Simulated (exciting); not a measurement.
# Electron–core-hole interaction in the Mg K spectrum of MgF2 (Sellaite), part 2 of 2

Aim: the Mg K absorption edge of MgF2 (Sellaite) with the electron–hole interaction treated explicitly, and what each term of the kernel does.

exciting sodium; X-ray absorption, core-level Bethe-Salpeter equation, exchange and statically screened direct term, Tamm-Dancoff, all-electron LAPW+lo PBEsol.

So far. Step 6 (Exchange alone): Maxima (height): 5.5 eV (0.32), 10.8 eV (1.20), 13.7 eV (0.74), 16.0 eV (0.56) and 17.2 eV (0.50); 1 lower ones aren't listed. The spectrum is that of the independent-particle run within 1 %. Step 7 (Direct term alone): Maxima (height): 1.2 eV (1.01), 5.8 eV (0.82), 11.9 eV (0.28) and 14.2 eV (0.23). The spectrum is that of the singlet run within 1 %.

### Step 8. Coarser mesh

Changed against the first singlet run: k mesh from 3×3×5 to 2×2×3.

The input, input.xml:

```
<input>
  <title>MgF2</title>
  <structure speciespath="." autormt="false" epslat="1.0e-5">
    <crystal>
      <basevect>8.7399833248 0.0000000000 0.0000000000</basevect>
      <basevect>0.0000000000 8.7399833248 0.0000000000</basevect>
      <basevect>0.0000000000 0.0000000000 5.7674441313</basevect>
    </crystal>
    <species speciesfile="Mg.xml" rmt="2.106">
      <atom coord="0.5000000000 0.5000000000 0.5000000000"/>
      <atom coord="0.0000000000 0.0000000000 0.0000000000"/>
    </species>
    <species speciesfile="F.xml" rmt="1.527">
      <atom coord="0.8030000000 0.1970000000 0.5000000000"/>
      <atom coord="0.6970000000 0.6970000000 0.0000000000"/>
      <atom coord="0.1970000000 0.8030000000 0.5000000000"/>
      <atom coord="0.3030000000 0.3030000000 0.0000000000"/>
    </species>
  </structure>
  <groundstate do="skip" xctype="GGA_PBE_SOL" ngridk="3 3 5" rgkmax="7" gmaxvr="14" nempty="8" swidth="0.001" maxscl="100" epsengy="1e-5"/>
  <xs xstype="BSE" ngridk="2 2 3" ngridq="2 2 3" vkloff="0.097 0.273 0.493" rgkmax="7" nempty="28" gqmax="3" lmaxapwwf="5" lmaxemat="2" broad="0.01654" tevout="true">
    <energywindow intv="45.654 47.271" points="440"/>
    <screening screentype="full" nempty="49"/>
    <BSE xas="true" xasspecies="1" xasatom="1" xasedge="K" bsetype="singlet" nstlxas="1 24"/>
    <qpointset>
      <qpoint>0 0 0</qpoint>
    </qpointset>
    <plan>
      <doonly task="xsgeneigvec"/>
      <doonly task="writepmatxs"/>
      <doonly task="scrgeneigvec"/>
      <doonly task="scrwritepmat"/>
      <doonly task="screen"/>
      <doonly task="scrcoulint"/>
      <doonly task="exccoulint"/>
    </plan>
  </xs>
</input>
```

The input, input.xml for the last start (plan only):

```
  <plan>
    <doonly task="bse"/>
  </plan>
```

Started as:

```sh
$ OMP_NUM_THREADS=1 mpirun -n 4 exciting
$ OMP_NUM_THREADS=4 exciting
```

Numbers of over 12 decimals in the logs are rounded to 6 here.

The program printed:

```text
| EXCITING SODIUM started for task xsgeneigvec ( 301)                          =
One-shot GS runs for BSE calculations
One-shot GS runs for k+qmt/2 grids
Info(xsgeneigvec): Generating eigenvectors for Q-point      1
Info(xsgeneigvec): Generation of eigenvectors finished
| EXCITING SODIUM started for task writepmatxs ( 320)                          =
Info(writepmatxs): Momentum matrix elements finished
| EXCITING SODIUM started for task scrgeneigvec ( 401)                         =
One-shot GS runs for BSE calculations
One-shot GS runs for k+qmt/2 grids
[...]
Info(setup_bse_block): Setting up RR part of hamiltonian
Info(setup_bse_block): Singlet spin state
Info(bse): Diagonalizing RR Hamiltonian (TDA)
Info(bse): Invoking Lapack routine ZHEEVR
       576 eigen solutions found in the interval:
         i1=       1 i2=     576
Info(bse): Writing excition energies and oscillator strengths to text file.
Info(makespectrum_dist): Making spectrum using formula for coupling with time reversed AR basis.
Info(makespectrum_dist): Using formalism for vanishing momentum transfer.
Info(writederived): Writing quantities derived from the macroscopic dielectric function.
Info(bselauncher): Spectrum finished for iqmt=  1
Info(bselauncher): All done for BSE type singlet
```

Wall time 2.4 min (4 MPI ranks of Arm Neoverse V1, shared host).

These settings are cheaper. The spectrum differs from the singlet run by 17 % r.m.s. The highest maximum lies at 5.7 eV (1.13), against 1.2 eV (1.00). The first bright state moves from -0.73 to -0.81 eV. The lowest bare transition of this run lies at 1.01 eV, against 0.41. A coarse mesh samples few band energies, and it inflates the long-range part of the attraction.

| E (eV) | first run | this run |
| --- | --- | --- |
| -4.0 | 0.03 | 0.03 |
| -3.0 | 0.04 | 0.04 |
| -2.0 | 0.07 | 0.07 |
| -1.0 | 0.21 | 0.21 |
| 0.0 | 0.64 | 0.57 |
| 1.0 | 0.93 | 0.76 |
| 2.0 | 0.84 | 0.92 |
| 3.0 | 0.79 | 0.88 |
| 4.0 | 0.58 | 0.48 |
| 5.0 | 0.79 | 0.58 |
| 6.0 | 0.82 | 1.02 |
| 7.0 | 0.71 | 0.81 |
| 8.0 | 0.53 | 0.46 |
| 9.0 | 0.29 | 0.26 |
| 10.0 | 0.28 | 0.22 |
| 11.0 | 0.22 | 0.27 |
| 12.0 | 0.28 | 0.32 |
| 13.0 | 0.20 | 0.26 |
| 14.0 | 0.22 | 0.13 |
| 15.0 | 0.18 | 0.19 |
| 16.0 | 0.15 | 0.16 |
| 17.0 | 0.13 | 0.17 |
| 18.0 | 0.12 | 0.11 |
| 19.0 | 0.16 | 0.12 |

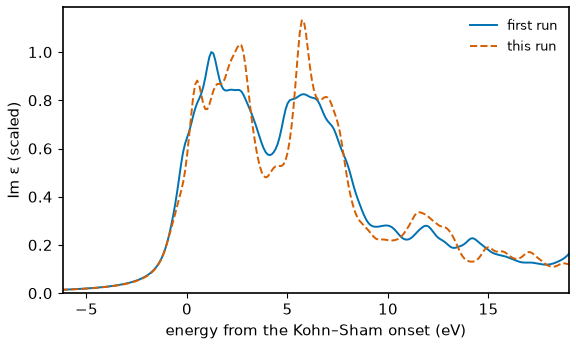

This run beside the first singlet run.

### Step 9. The levels of theory side by side

| level | curve passes 0.15 (eV) | highest maximum (eV) | its height |
| --- | --- | --- | --- |
| IP | 4.2 | 10.8 | 1.21 |
| RPA | 4.3 | 10.8 | 1.20 |
| direct only | -1.2 | 1.2 | 1.01 |
| singlet | -1.2 | 1.2 | 1.00 |

| E (eV) | IP | RPA | direct only | singlet |
| --- | --- | --- | --- | --- |
| -4.0 | 0.01 | 0.01 | 0.03 | 0.03 |
| -3.0 | 0.01 | 0.01 | 0.04 | 0.04 |
| -2.0 | 0.01 | 0.01 | 0.07 | 0.07 |
| -1.0 | 0.01 | 0.01 | 0.21 | 0.21 |
| 0.0 | 0.01 | 0.01 | 0.65 | 0.64 |
| 1.0 | 0.02 | 0.02 | 0.94 | 0.93 |
| 2.0 | 0.05 | 0.05 | 0.84 | 0.84 |
| 3.0 | 0.08 | 0.08 | 0.79 | 0.79 |
| 4.0 | 0.14 | 0.14 | 0.58 | 0.58 |
| 5.0 | 0.25 | 0.25 | 0.79 | 0.79 |
| 6.0 | 0.28 | 0.28 | 0.82 | 0.82 |
| 7.0 | 0.29 | 0.29 | 0.71 | 0.71 |
| 8.0 | 0.28 | 0.28 | 0.53 | 0.53 |
| 9.0 | 0.40 | 0.39 | 0.29 | 0.29 |
| 10.0 | 0.67 | 0.67 | 0.28 | 0.28 |
| 11.0 | 1.18 | 1.18 | 0.22 | 0.22 |
| 12.0 | 0.73 | 0.73 | 0.28 | 0.28 |
| 13.0 | 0.66 | 0.66 | 0.20 | 0.20 |
| 14.0 | 0.74 | 0.74 | 0.22 | 0.22 |
| 15.0 | 0.52 | 0.52 | 0.18 | 0.18 |
| 16.0 | 0.56 | 0.56 | 0.15 | 0.15 |
| 17.0 | 0.48 | 0.48 | 0.13 | 0.13 |
| 18.0 | 0.42 | 0.42 | 0.12 | 0.12 |
| 19.0 | 0.34 | 0.34 | 0.16 | 0.16 |

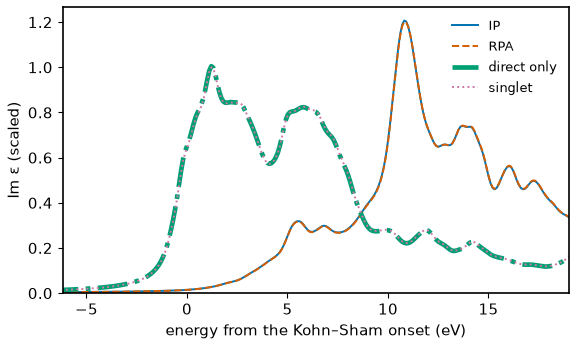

The spectrum at each level.

### Step 10. Results

```
absorber and edge   : Mg K, atom 1
surroundings        : 6 F at 1.98 Å (octahedral, site symmetry mmm)
first bright state  : -0.73 eV from the Kohn–Sham onset, on this mesh
highest maximum     : 1.2 eV
cost of the BSE run : 11 min on 4 MPI ranks of Arm Neoverse V1, shared host; the last task ran on as many threads
```

**Reading.** Is a core exciton bound? Yes on this mesh: the first bright state (over 5 % of the brightest) lies at -0.73 eV from the Kohn–Sham onset and at -1.14 eV from the lowest bare transition of its own mesh; weaker or dark states reach down to -2.50 eV. Exchange alone changes the independent-particle spectrum by 0.5 % r.m.s. Leaving exchange out of the full kernel changes the spectrum by 0.5 % r.m.s. Binding energies aren't converged on 45 k points, and fine structure above the first lines is partly noise of the mesh. Exchange and the short-range direct term aren't converged in the kernel cutoff. The zero comes from the unshifted 3×3×5 ground-state mesh; it is exact only where the band minimum lies on that mesh. The Kohn–Sham onset, 1254 eV, is no photon energy (tabulated edge of the element: 1303 eV): the scale needs a rigid shift. No quasiparticle correction widens the gap or stretches the bands. Vibrations and energy-dependent lifetimes are left out. The structure is a published determination, not relaxed.

[Banner, clock and machine lines of the logs are left out without a mark of their own.]

[Logs are printed without paths, hosts, clocks, repeated set-up lines and the standing remarks that a program may print on its own settings, such as how far it seeks lower states.]

[Hosts, paths, dates, database ids (printed as entryN), source tags and the programs' standing remarks are cut or masked in the printed files.]
